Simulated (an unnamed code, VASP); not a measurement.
# HW4S8I in two plane-wave programs

Wanted: the spread between two codes on one cell, functional and k mesh.

Main program and level: unnamed code; plane waves, with VASP 6.6.1 beside it; single point at LDA.

### Step 1. The structure

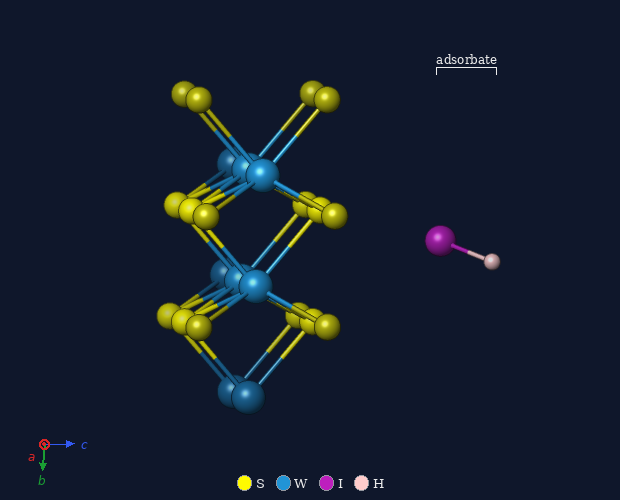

The starting structure, seen from the side, with the c axis across the page (sulfur yellow, tungsten blue, iodine pink, hydrogen pink). Some periodic images of atoms are drawn too.

The cell holds 14 atoms: 8 S, 4 W, 1 I and 1 H. Cell: a = 6.316 Å, b = 6.316 Å, c = 22.501 Å, α = 90.0°, β = 90.0°, γ = 120.0°. It derives from WS2. HI (tilted) over a hollow site of the (0 0 1) slab of WS2, cut from the database cell (so at first; earlier steps may have moved the atoms). Vacuum lies along c.

### Step 2. The unnamed code: single point, LDA

The unnamed code runs on its default PAW (the set named soft_2) files.

With cell and atoms fixed, the geometry can't cause a difference; cores, projectors, grids and the points listed under the comparison can.

Contents of input.yaml:

```yaml
crystal:
  lattice:
    - [6.3160015371, 0.0, 0.0]
    - [-3.1580007687, 5.4698177815, 0.0]
    - [0.0, 0.0, 22.500855307]
  atoms:
    - { symbol: S, position: [0.66666667, 0.33333333, 0.33776494] }
    - { symbol: S, position: [0.66666667, 0.83333333, 0.33776494] }
    - { symbol: S, position: [0.16666667, 0.33333333, 0.33776494] }
    - { symbol: S, position: [0.16666667, 0.83333333, 0.33776494] }
    - { symbol: S, position: [0.6682105135, 0.3329080731, 0.47531756] }
    - { symbol: S, position: [0.6680451495, 0.835175241, 0.4753265758] }
    - { symbol: S, position: [0.1671121563, 0.3336928444, 0.4755880331] }
    - { symbol: S, position: [0.167470036, 0.8337178751, 0.475609488] }
    - { symbol: W, position: [0.3340429338, 0.1669374982, 0.4067681275] }
    - { symbol: W, position: [0.3340244378, 0.6671531284, 0.4067308403] }
    - { symbol: W, position: [0.8339881466, 0.1669923589, 0.4063750836] }
    - { symbol: W, position: [0.833724316, 0.6668648932, 0.4067287254] }
    - { symbol: I, position: [0.4714295017, 0.4842118204, 0.6132732993] }
    - { symbol: H, position: [0.6863331914, 0.5685456008, 0.6632097188] }
hamiltonian:
  xc: lda
  pseudopotentials: { kind: paw }
kpoints:
  mp_grid: { grid: [3, 3, 1] }
scf:
  occupations: { method: gaussian, width: 0.05 }
  n_extra_bands: 7
efield:
  axis: 3
  dipole_correction: true
  ramp_width: 0.04
output:
  forces: true
  eigenvalues: true
  write_density: true
  write_potential: true
  elf: true
  volumetric_format: npy
```

Run with:

```bash
> dft run input.yaml --threads 4 --pin off --max-ram 9216MiB --backend cpu --events-out ev --progress --plain --runs-dir out
```

Numbers of over 12 decimals in the logs are rounded to 6 here.

The log of the run:

```text
scf.n_extra_bands = 7 over 61 filled bands (N_el = 122.0): the run solves 68 bands
Engine: dft, aarch64-unknown-linux-gnu
Pseudopotentials: kind: paw
Pseudopotential: S, paw, valence charge 6, recommended cutoff 420 eV (normal), S.paw
Pseudopotential: W, paw, valence charge 14, recommended cutoff 420 eV (normal), W.paw
Pseudopotential: I, paw, valence charge 17, recommended cutoff 420 eV (normal), I.paw
Pseudopotential: H, paw, valence charge 1, recommended cutoff 420 eV (normal), H.paw
Functional definition: SPW92
  exchange = slater_x
  correlation = pw_c
Crystal: 14 atoms, lattice volume = 777.346 Å³
Basis set: ecut = 420 eV, 15231 PW (Γ)
Bands: 68, of which v1, the nominal top of the filled ones, is band 61 counted from 1 (60 counted from 0)
Symmetry: 1 space group operations
Space group: P1 (ITA 1), of the structure as read, at distance tolerance 9.2e-5 Å
k-points: 5 of 9 (time reversal used)
Non-local potential: S, projectors of the file, l = 0: 2, l = 1: 2, l = 2: 2
Non-local potential: W, projectors of the file, l = 0: 3, l = 1: 2, l = 2: 2, l = 3: 1
Non-local potential: I, projectors of the file, l = 0: 2, l = 1: 2, l = 2: 2, l = 3: 2
Non-local potential: H, projectors of the file, l = 0: 2, l = 1: 1
PAW form: soft (Blöchl's): semilocal exchange-correlation on the pseudo side does not see the compensation charge
PAW frozen core: S, regenerated for the run's functional, and the local potential with it (the file was generated under x = pbe(κ = 0.804, μ = 0.219515), c = pbe(β = 0.066725))
PAW frozen core: W, regenerated for the run's functional, and the local potential with it (the file was generated under x = pbe(κ = 0.804, μ = 0.219515), c = pbe(β = 0.066725))
PAW frozen core: I, regenerated for the run's functional, and the local potential with it (the file was generated under x = pbe(κ = 0.804, μ = 0.219515), c = pbe(β = 0.066725))
PAW one-centre angular grid: S, 110 points (default); XC on 64 Gauss nodes
PAW one-centre angular grid: W, 590 points (default); XC on 64 Gauss nodes
PAW one-centre angular grid: I, 590 points (default); XC on 64 Gauss nodes
PAW one-centre angular grid: H, 110 points (default); XC on 64 Gauss nodes
Initial density: superposition of atomic densities (neutral atoms: chi_scale 0, normalization atom), corrected by the library's trained network
Initial wavefunctions: pseudopotential atomic-orbital guess
Functional: x = slater, c = lda
SCF iter   1: F=—  HF=-54857.501225 eV  |F-HF|=—  |Δ(HF+E_count)|=         —  Δρ=6.28e-3  dr2=7.26e-1  ethr=1.77e-3  p=0.016 e·Å  D=3.80e-3 V/Å  ΔV_dip=-0.09 eV  dr2_dipole=1.33e-2  V_vac-E_F(+/−)=5.32/5.40 eV  ⟨swp⟩=8.0  Hψ=1503  notcnv=0
efield: sawtooth ramp at fractional position 0.9805 (placed from the atoms, in the widest stretch of the axis that holds none; the zero of the levels goes with the place), width 0.0400; the density the first Hamiltonian is built on has a dipole p = 0.016 e·Å; the dipole correction subtracts the counter field D = 3.80e-3 V/Å, which shifts the + side's vacuum level by -0.09 eV against the − side's; the planar-averaged density in the ramp window peaks in size at 4.1e-5 e/Å³
preconditioner: auto → Resta (q_TF=auto, 2.004 Å⁻¹)  ε∞=3.3  [insulator: Δε(μ)=1.573 eV  Ē_g=7.839 eV  σ=0.050 eV  W_gap=1.00  n_scr=86 (ndim 8)  ℏωp=11.9 eV  f_vac=0.634  D(μ)=0.00/eV (n_scr^D=0)  ε∞_Penn≈3.3  vacuum switching on, ρ_ref=4.5e-3 e/Å³]
SCF iter   2: F=—  HF=-54857.418216 eV  |F-HF|=—  |Δ(HF+E_count)|=   8.30e-2  Δρ=3.51e-3  dr2=1.95e-1  ethr=5.95e-4  p=0.078 e·Å  D=1.80e-2 V/Å  ΔV_dip=-0.41 eV  dr2_dipole=5.14e-4  V_vac-E_F(+/−)=4.66/5.06 eV  ⟨swp⟩=3.6  Hψ=628  notcnv=0  defer=9
SCF iter   3: F=—  HF=-54857.388741 eV  |F-HF|=—  |Δ(HF+E_count)|=   2.95e-2  Δρ=1.55e-3  dr2=1.25e-2  ethr=1.59e-4  p=0.068 e·Å  D=1.58e-2 V/Å  ΔV_dip=-0.36 eV  dr2_dipole=5.82e-4  V_vac-E_F(+/−)=4.77/5.13 eV  ⟨swp⟩=2.6  Hψ=523  notcnv=0  defer=9
SCF iter   4: F=—  HF=-54857.389722 eV  |F-HF|=—  |Δ(HF+E_count)|=   9.81e-4  Δρ=4.03e-4  dr2=4.80e-3  ethr=1.02e-5  p=0.084 e·Å  D=1.96e-2 V/Å  ΔV_dip=-0.44 eV  dr2_dipole=6.34e-4  V_vac-E_F(+/−)=4.65/5.09 eV  ⟨swp⟩=2.0  Hψ=531  notcnv=0  defer=9
SCF iter   5: F=—  HF=-54857.389468 eV  |F-HF|=—  |Δ(HF+E_count)|=   2.55e-4  Δρ=1.68e-4  dr2=7.21e-4  ethr=3.93e-6  p=0.077 e·Å  D=1.79e-2 V/Å  ΔV_dip=-0.40 eV  dr2_dipole=1.13e-4  V_vac-E_F(+/−)=4.65/5.05 eV  ⟨swp⟩=2.0  Hψ=493  notcnv=0  defer=9
SCF iter   6: F=—  HF=-54857.389460 eV  |F-HF|=—  |Δ(HF+E_count)|=   8.30e-6  Δρ=6.00e-5  dr2=5.88e-5  ethr=5.91e-7  p=0.079 e·Å  D=1.84e-2 V/Å  ΔV_dip=-0.42 eV  dr2_dipole=2.82e-6  V_vac-E_F(+/−)=4.63/5.05 eV  ⟨swp⟩=2.0  Hψ=426  notcnv=0  defer=9
SCF iter   7: F=—  HF=-54857.389298 eV  |F-HF|=—  |Δ(HF+E_count)|=   1.62e-4  Δρ=2.82e-5  dr2=1.80e-5  ethr=4.82e-8  p=0.079 e·Å  D=1.85e-2 V/Å  ΔV_dip=-0.42 eV  dr2_dipole=5.13e-7  V_vac-E_F(+/−)=4.63/5.05 eV  ⟨swp⟩=2.0  Hψ=496  notcnv=0  defer=9
SCF iter   8: F=—  HF=-54857.389299 eV  |F-HF|=—  |Δ(HF+E_count)|=   1.55e-6  Δρ=2.24e-5  dr2=1.14e-5  ethr=1.48e-8  p=0.079 e·Å  D=1.84e-2 V/Å  ΔV_dip=-0.41 eV  dr2_dipole=8.38e-8  V_vac-E_F(+/−)=4.63/5.04 eV  ⟨swp⟩=2.0  Hψ=486  notcnv=0  defer=9
SCF iter   9: F=—  HF=-54857.389299 eV  |F-HF|=—  |Δ(HF+E_count)|=   5.57e-7  Δρ=7.98e-6  dr2=1.52e-6  ethr=9.37e-9  p=0.079 e·Å  D=1.84e-2 V/Å  ΔV_dip=-0.41 eV  dr2_dipole=2.18e-8  V_vac-E_F(+/−)=4.63/5.04 eV  ⟨swp⟩=2.0  Hψ=455  notcnv=0  defer=9
SCF iter  10: F=—  HF=-54857.389299 eV  |F-HF|=—  |Δ(HF+E_count)|=   1.66e-8  Δρ=3.22e-6  dr2=2.50e-7  ethr=1.24e-9  p=0.079 e·Å  D=1.84e-2 V/Å  ΔV_dip=-0.41 eV  dr2_dipole=2.91e-9  V_vac-E_F(+/−)=4.63/5.04 eV  ⟨swp⟩=2.2  Hψ=533  notcnv=0  defer=9
SCF iter  11: F=-54857.389299 eV  HF=-54857.389299 eV  |F-HF|=3.87e-9  |Δ(HF+E_count)|=   1.15e-8  Δρ=7.58e-7  dr2=1.27e-8  ethr=8.20e-11  p=0.079 e·Å  D=1.84e-2 V/Å  ΔV_dip=-0.41 eV  dr2_dipole=1.92e-11  V_vac-E_F(+/−)=4.63/5.04 eV  ⟨swp⟩=18.4  Hψ=3050  notcnv=0
SCF 1 converged in 11 iterations: F = -54857.389299 eV  dr2 = 1.27e-8
  greatest PAW one-centre occupation: 1.000 electrons in one spin orbital (limit 2), on the W atom at site 8 (counted from 0), in its partial waves of l = 0
WARN: The output density's exchange-correlation potential varies sharply where the density is thin. Do not read a vacuum level from v_tot or v_xc, or from such a field of the output density. On a cell that repeats whose density bears no net charge and no dipole along the vacuum's axis use v_es (v_loc + v_h of the components); under efield.dipole_correction with no amplitude use v_es + v_field, which holds any externa [...]
SCF converged after 11 iterations
Free energy (F): -54857.389299 eV
Harris-Foulkes:  -54857.389299 eV  (|F-HF|=3.87e-9)
Internal energy: -54857.389299 eV  (E = F + TS)
E sigma→0 (E₀):  -54857.389299 eV
Fermi energy:    0.304023 eV
Dipole field:    D = 0.018415 V/Å  (p = 0.079111 e·Å, saw-weighted, corrected)
Work function:   Φ+ = 4.6273 eV   Φ− = 5.0417 eV
Levels:          The Fermi level and band energies are counted from a zero that moves with the ramp; work functions are not
--- Per-component energies (eV) ---
  E_band       = -2452.837352
  E_kinetic    = 2876.423798
  E_local      = -82168.167233  (includes V_loc(G=0)·N_el)
  E_nonlocal   = 176.768095
  E_hartree    = 39724.288408
  E_xc         = -1970.522202
  E_vxc        = -1803.117676  (∫ρ·V_xc dr)
  E_paw        = -42450.112569  (= ΣΔE_a)
  E_vpaw       = -986.487902  (= ΣTr[D̂ρ^β])
  E_aug_tail   = -0.001286  (compensation charges beyond the density's cutoff)
  E_efield     = 0.000728  (sawtooth field / dipole correction)
  E_vefield    = 3.184075  (∫n·V_field dr)
  E_ewald      = 28950.793556
  E_core_change = 3.139407  (= ΣΔE_core)
  E_smearing   = -0.000000  (= −TS)
  E_closure    = -0.000000  (closes the sum)
  Σ components = -54857.389299   (vs F -54857.389299, Δ=0.00e0)
--- Forces (eV/Å), atoms counted from 1 ---
  atom   1  S     -0.00556306     0.02976834    -0.01022725
  atom   2  S      0.02588592    -0.01859817    -0.01208061
  atom   3  S      0.07846353     0.04305914     0.03454584
  atom   4  S      0.02224454     0.01918398     0.05975444
  atom   5  S     -0.01596365     0.01040992     0.01963386
  atom   6  S      0.00296758    -0.01701911     0.01695792
  atom   7  S     -0.00154874    -0.00303257     0.00013417
  atom   8  S     -0.02206811    -0.01015212     0.01818561
  atom   9  W      0.00641337    -0.00491581    -0.03835977
  atom  10  W     -0.00316447     0.00719518    -0.03825420
  atom  11  W     -0.01413965    -0.00746637    -0.03110563
  atom  12  W     -0.00993246    -0.00758927    -0.03011071
  atom  13  I      0.01620240    -0.01261054     0.07171147
  atom  14  H     -0.07980177    -0.02823412    -0.05873382
  max |Σ_I F_I| component: 2.05e-3 eV/Å
--- Band table (eV; the first three rows and the last of 5) ---
  k-point 0: bands = [... 57 lower, -1.5541, -1.4818, -1.4424, -0.5776, 2.2714, 2.2724, 2.2729, 2.3256, ... 3 higher]
  k-point 1: bands = [... 57 lower, -1.6329, -1.2648, -1.2384, -0.9286, 1.8050, 1.9432, 1.9738, 1.9974, ... 3 higher]
  k-point 2: bands = [... 57 lower, -1.6034, -1.2573, -1.2430, -0.9281, 1.7933, 1.9611, 1.9751, 1.9935, ... 3 higher]
  k-point 4: bands = [... 57 lower, -1.6405, -1.2637, -1.2392, -0.9320, 1.8052, 1.9472, 1.9743, 1.9975, ... 3 higher]
```

Wall time 11 s (4 threads of Arm Neoverse V1, shared host); peak memory 1.4 GiB.

[end of part 1 of 2]

[Lines on the potential files, build, host, timing and source positions are cut from VASP's logs without a mark.]

[Logs are printed without paths, hosts, clocks, repeated set-up lines and the standing remarks that a program may print on its own settings, such as how far it seeks lower states.]

[Hosts, paths, dates, database ids (printed as entryN), source tags and the programs' standing remarks are cut or masked in the printed files.]
